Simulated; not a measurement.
# C₆H₁₈FN₃Sn: single points with varied inputs, part 2 of 2

Gaussian basis; the settings change from run to run.

**5. wB97M-V/def2-SVPD**

Options: multiplicity 3, the search for lower states set to full.

Input file in.yaml:

```yaml
crystal:
  periodic: [false, false, false]
  atoms:
    - {symbol: C, position_ang: [-1.960787, 1.057239, 1.553687]}
    - {symbol: N, position_ang: [-0.638680, 0.561010, 1.846188]}
    - {symbol: C, position_ang: [-0.527846, -0.073434, 3.137803]}
    - {symbol: Sn, position_ang: [0.548373, -0.038567, 0.359576]}
    - {symbol: F, position_ang: [2.285152, -0.208761, 1.185686]}
    - {symbol: N, position_ang: [0.474765, 1.395811, -1.030040]}
    - {symbol: C, position_ang: [0.638452, 2.780235, -0.658033]}
    - {symbol: C, position_ang: [0.883817, 1.105099, -2.381571]}
    - {symbol: N, position_ang: [0.272235, -1.877568, -0.384308]}
    - {symbol: C, position_ang: [-0.992636, -2.200336, -0.994869]}
    - {symbol: C, position_ang: [1.386710, -2.615682, -0.926210]}
    - {symbol: H, position_ang: [-1.991364, 1.517515, 0.562915]}
    - {symbol: H, position_ang: [-2.734517, 0.272953, 1.587981]}
    - {symbol: H, position_ang: [-2.247469, 1.825738, 2.284473]}
    - {symbol: H, position_ang: [-1.196303, -0.941501, 3.250379]}
    - {symbol: H, position_ang: [0.496557, -0.406540, 3.316364]}
    - {symbol: H, position_ang: [-0.783710, 0.642475, 3.930251]}
    - {symbol: H, position_ang: [1.679468, 3.125666, -0.748901]}
    - {symbol: H, position_ang: [0.321197, 2.941933, 0.374799]}
    - {symbol: H, position_ang: [0.021383, 3.423020, -1.300915]}
    - {symbol: H, position_ang: [0.740612, 0.045665, -2.609428]}
    - {symbol: H, position_ang: [0.278240, 1.679458, -3.095911]}
    - {symbol: H, position_ang: [1.939471, 1.351698, -2.573604]}
    - {symbol: H, position_ang: [-1.213185, -3.268788, -0.866735]}
    - {symbol: H, position_ang: [-1.025289, -1.988730, -2.076390]}
    - {symbol: H, position_ang: [-1.808101, -1.644385, -0.523184]}
    - {symbol: H, position_ang: [1.526640, -2.458300, -2.008437]}
    - {symbol: H, position_ang: [2.312529, -2.338143, -0.418904]}
    - {symbol: H, position_ang: [1.234687, -3.692582, -0.772164]}
basis:
  gaussian: {orbitals: def2-SVPD}
magnetization: {spin_polarized: true, initial_magnetization: 2}
hamiltonian: {xc: {name: wB97M-V}}
scf: {lower_state_search: full}
```

On the command line:

```console
dft run in.yaml --threads 11 --pin off --events-out ev --progress --plain --max-ram 166912MiB --backend cuda --devices 0, --max-vram 75GiB
```

Log, shortened:

```text
Functional definition: wB97M-V
  name "wB97M-V"
  cite "Mardirossian & Head-Gordon, J. Chem. Phys. 144, 214110 (2016) doi:10.1063/1.4952647"
  cite "Becke, J. Chem. Phys. 107, 8554 (1997) doi:10.1063/1.475007"
  cite "Vydrov & Van Voorhis, J. Chem. Phys. 133, 244103 (2010) doi:10.1063/1.3521275"
  # Of w^i u^j: cxij and so on, Table III.
[...]
  gx(w, u) = 1 - cx + cx01*u + cx10*w
  gss(w, u) = css00 + css04*u^4 + css10*w + css20*w^2 + css43*w^4*u^3
  gos(w, u) = cos00 + cos10*w + (cos20 + cos21*u)*w^2 + (cos60 + cos61*u)*w^6
[...]
      + integral(e_c_pw_mod_opposite_spin*gos(b97_w_opposite, b97_u_opposite)) + vv10(b, c)
3258 factors; their error is unknown
1220 factors; integrals over basis functions are off by at most 7.2e-6 eV
[...]
mean field -19512.52214076 eV, -717.0719626106 hartree, gradient 4.7e-5 eV, S^2 2.008192; 19 other end points of the search recorded, 0 dependent functions left out
reference -19512.52223007 eV, -717.0719658924 hartree; 54, 52 occupied and 325, 327 virtual orbitals, 3258 factors
Total energy: -19512.52223007 eV, -717.0719658924 hartree
```

Run time: 28 s. Hardware: 1 × H100 with 11 threads of AMD EPYC 7R13, shared host; peak host memory 1.5 GiB.

⟨S²⟩ 2.008.

**6. B3LYP/def2-mTZVPP**

Set apart from the defaults: unrestricted orbitals, D3(BJ) with three-body dispersion.

in.yaml: that of step 5 with these lines changed.

```diff
@@ -33,5 +33,4 @@
 basis:
-  gaussian: {orbitals: def2-SVPD}
-magnetization: {spin_polarized: true, initial_magnetization: 2}
-hamiltonian: {xc: {name: wB97M-V}}
-scf: {lower_state_search: full}
+  gaussian: {orbitals: def2-mTZVPP}
+magnetization: {spin_polarized: true, initial_magnetization: 0}
+hamiltonian: {xc: {name: B3LYP}, dispersion: d3bjatm}
```

The command is unchanged.

Log, shortened:

```text
Functional definition: B3LYP
  name "B3LYP"
  cite "Stephens, Devlin, Chabalowski & Frisch, J. Phys. Chem. 98, 11623 (1994) doi:10.1021/j100096a001"
  cite "Becke, Phys. Rev. A 38, 3098 (1988) doi:10.1103/PhysRevA.38.3098"
  cite "Lee, Yang & Parr, Phys. Rev. B 37, 785 (1988) doi:10.1103/PhysRevB.37.785"
  cite "Vosko, Wilk & Nusair, Can. J. Phys. 58, 1200 (1980) doi:10.1139/p80-159"
[...]
3153 factors; their error is unknown
[...]
mean field -19541.26591600 eV, -718.1282768671 hartree, gradient 1.7e-5 eV, S^2 0.000000; 0 other end points of the search recorded, 0 dependent functions left out
reference -19541.26631581 eV, -718.1282915599 hartree; 53, 53 occupied and 283, 283 virtual orbitals, 3153 factors
Total energy: -19542.64175728 eV, -718.1788381016 hartree
```

Wall time 2.2 s (1 × H100 with 11 threads of AMD EPYC 7R13, shared host); peak host memory 1 GiB.

⟨S²⟩ 0.000.

**7. HSE06/def2-TZVPD**

Set apart from the defaults: density fitting with def2-universal-jkfit, a grid of angular degree 47, finite nuclei.

in.yaml: that of step 6 with these lines changed.

```diff
@@ -33,4 +33,3 @@
 basis:
-  gaussian: {orbitals: def2-mTZVPP}
-magnetization: {spin_polarized: true, initial_magnetization: 0}
-hamiltonian: {xc: {name: B3LYP}, dispersion: d3bjatm}
+  gaussian: {orbitals: def2-TZVPD, fitting: {mean_field: def2-universal-jkfit}, final_grid: {core_spheres: 20, valence_spheres: 16, degree: 47}, nuclear_model: gaussian}
+hamiltonian: {xc: {name: HSE06}}
```

Same command.

Log, shortened:

```text
Functional definition: HSE06
  name "HSE06"
  cite "Heyd, Scuseria & Ernzerhof, J. Chem. Phys. 118, 8207 (2003) doi:10.1063/1.1564060"
  cite "Krukau, Vydrov, Izmaylov & Scuseria, J. Chem. Phys. 125, 224106 (2006) doi:10.1063/1.2404663"
  cite "Heyd & Scuseria, J. Chem. Phys. 120, 7274 (2004) doi:10.1063/1.1668634"
  cite "Ernzerhof & Perdew, J. Chem. Phys. 109, 3313 (1998) doi:10.1063/1.476928"
  cite "Perdew, Burke & Ernzerhof, Phys. Rev. Lett. 77, 3865 (1996) doi:10.1103/PhysRevLett.77.3865"
  parent pbe
[...]
  # The whole range is PBE's own exchange, as in plane waves. The composition of these papers is wPBEh.
[...]
1300 factors; integrals over basis functions are off by at most 1.6e0 eV
1300 factors; integrals over basis functions are off by at most 2.0e-7 eV
[...]
mean field -19523.40138132 eV, -717.4717673268 hartree, gradient 7.8e-5 eV, S^2 0.000000; 0 other end points of the search recorded, 0 dependent functions left out
reference -19523.40146014 eV, -717.4717702233 hartree; 53, 53 occupied and 538, 538 virtual orbitals, 1300 factors
Total energy: -19523.40146014 eV, -717.4717702233 hartree
```

Run time: 2.4 s. Hardware: 1 × H100 with 11 threads of AMD EPYC 7R13, shared host; peak host memory 1.1 GiB.

**8. B2PLYP/def2-TZVP**

This run has multiplicity 3, atoms shaken by 0.03 Å.

Input file in.yaml:

```yaml
crystal:
  periodic: [false, false, false]
  atoms:
    - {symbol: C, position_ang: [-1.920524, 1.067629, 1.549709]}
    - {symbol: N, position_ang: [-0.655520, 0.559939, 1.834059]}
    - {symbol: C, position_ang: [-0.543481, -0.055123, 3.165985]}
    - {symbol: Sn, position_ang: [0.573929, 0.023738, 0.419012]}
    - {symbol: F, position_ang: [2.265572, -0.187656, 1.191017]}
    - {symbol: N, position_ang: [0.422929, 1.416622, -0.989163]}
    - {symbol: C, position_ang: [0.617378, 2.789238, -0.667704]}
    - {symbol: C, position_ang: [0.874913, 1.170487, -2.387200]}
    - {symbol: N, position_ang: [0.304602, -1.921407, -0.322803]}
    - {symbol: C, position_ang: [-0.957447, -2.180784, -1.059580]}
    - {symbol: C, position_ang: [1.377767, -2.602186, -0.940947]}
    - {symbol: H, position_ang: [-1.953484, 1.513635, 0.562053]}
    - {symbol: H, position_ang: [-2.743130, 0.253650, 1.570566]}
    - {symbol: H, position_ang: [-2.252874, 1.814315, 2.258983]}
    - {symbol: H, position_ang: [-1.174645, -0.952216, 3.240343]}
    - {symbol: H, position_ang: [0.428490, -0.412446, 3.274470]}
    - {symbol: H, position_ang: [-0.762731, 0.658609, 3.930061]}
    - {symbol: H, position_ang: [1.699878, 3.153729, -0.777849]}
    - {symbol: H, position_ang: [0.309708, 2.932743, 0.380226]}
    - {symbol: H, position_ang: [0.001989, 3.424210, -1.234195]}
    - {symbol: H, position_ang: [0.785795, 0.041950, -2.608747]}
    - {symbol: H, position_ang: [0.299149, 1.670255, -3.103044]}
    - {symbol: H, position_ang: [1.908803, 1.337264, -2.529805]}
    - {symbol: H, position_ang: [-1.244896, -3.250895, -0.833490]}
    - {symbol: H, position_ang: [-0.986680, -1.920006, -2.115401]}
    - {symbol: H, position_ang: [-1.816817, -1.667501, -0.561961]}
    - {symbol: H, position_ang: [1.519647, -2.486970, -2.005691]}
    - {symbol: H, position_ang: [2.378709, -2.280599, -0.385301]}
    - {symbol: H, position_ang: [1.206332, -3.687181, -0.767074]}
basis:
  gaussian: {orbitals: def2-TZVP}
magnetization: {spin_polarized: true, initial_magnetization: 2}
hamiltonian: {xc: {name: B2PLYP}}
output: {forces: true}
```

Launched as before.

Log, shortened:

```text
Functional definition: B2PLYP
  name "B2PLYP"
  cite "Grimme, J. Chem. Phys. 124, 034108 (2006) doi:10.1063/1.2148954"
  cite "Becke, Phys. Rev. A 38, 3098 (1988) doi:10.1103/PhysRevA.38.3098"
  cite "Lee, Yang & Parr, Phys. Rev. B 37, 785 (1988) doi:10.1103/PhysRevB.37.785"
[...]
3374 factors; integrals over basis functions are off by at most 1.3e-3 eV
[...]
mean field -19497.70028611 eV, -716.5272694987 hartree, gradient 4.6e-6 eV, S^2 2.012746; 0 other end points of the search recorded, 0 dependent functions left out
14 core orbitals not correlated: weight in the atoms' cores, before any rotation towards them, 1.000 or more for the frozen orbitals, at most 0.000 for the correlated occupied ones
reference -19497.70056234 eV, -716.5272796500 hartree; 40, 38 occupied and 414, 416 virtual orbitals, 3374 factors
second order -73.21683032 eV of doubles, -0.00000000 eV of singles
[...]
Atom 19 at     0.001989     3.424210    -1.234195 Å, force    -0.894568     0.984860    -1.094039 eV/Å
Atom 20 at     0.785795     0.041950    -2.608747 Å, force    -0.144734     1.425055     0.236673 eV/Å
Atom 21 at     0.299149     1.670255    -3.103044 Å, force    -0.952453     1.019947    -1.009897 eV/Å
Atom 22 at     1.908803     1.337264    -2.529805 Å, force     1.317793     0.705774    -0.154259 eV/Å
Atom 23 at    -1.244896    -3.250895    -0.833490 Å, force     0.562460     0.736676    -0.890182 eV/Å
Atom 24 at    -0.986680    -1.920006    -2.115401 Å, force     0.526006    -0.237951    -0.047142 eV/Å
Atom 25 at    -1.816817    -1.667501    -0.561961 Å, force     0.866367     0.271094    -0.309122 eV/Å
Atom 26 at     1.519647    -2.486970    -2.005691 Å, force    -0.359152     0.375493    -0.433224 eV/Å
Atom 27 at     2.378709    -2.280599    -0.385301 Å, force    -1.954092    -0.693268    -1.215573 eV/Å
Atom 28 at     1.206332    -3.687181    -0.767074 Å, force     0.298308     0.354081    -0.126977 eV/Å
Dipole moment:    -0.482526    -0.851281    -0.678326 e Å
```

Run time: 9 s. Hardware: 1 × H100 with 11 threads of AMD EPYC 7R13, shared host; peak host memory 5 GiB.

Largest force 4.814 eV/Å, dipole 5.72 D, ⟨S²⟩ 2.013.

**9. The runs in one table**

| level | charge | multiplicity | geometry | functions | energy (eV) | time |
| --- | --- | --- | --- | --- | --- | --- |
| wB97X/def2-mTZVP | 0 | 1 | relaxed | 280 | -19536.306 | 2.1 s |
| wB97X/def2-mTZVPP | 0 | 1 | shaken | 336 | -19529.808 | 9 s |
| B97/def2-SVPD | 0 | 3 | relaxed | 379 | -19516.819 | 9 s |
| wB97M-V/def2-SVPD | 0 | 3 | relaxed | 379 | -19512.522 | 28 s |
| B3LYP/def2-mTZVPP | 0 | 1 | relaxed | 336 | -19542.642 | 2.2 s |
| HSE06/def2-TZVPD | 0 | 1 | relaxed | 591 | -19523.401 | 2.4 s |
| B2PLYP/def2-TZVP | 0 | 3 | shaken | 468 | -19517.469 | 9 s |

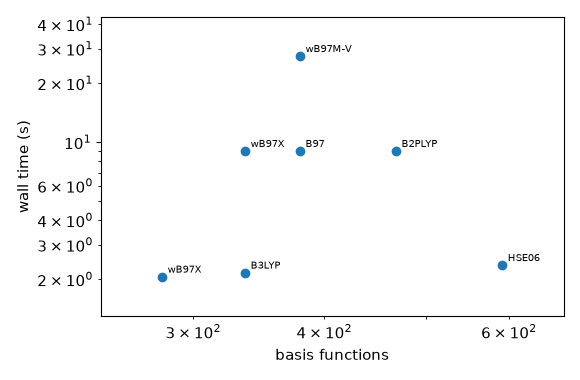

Wall time against the number of basis functions (shared host).

**10. Outcome**

What follows sums up all 2 parts.

| quantity | value |
| --- | --- |
| runs | 7 |
| quickest | wB97X/def2-mTZVP, 2.1 s |
| slowest | wB97M-V/def2-SVPD, 28 s |
| spread of total energies, same state and geometry | 19.2 eV |

In words: wB97M-V/def2-SVPD took 13 times as long as wB97X/def2-mTZVP. The jobs differ in tasks and options as well as level. The totals spread over 19 eV; they can't be compared across methods or bases.
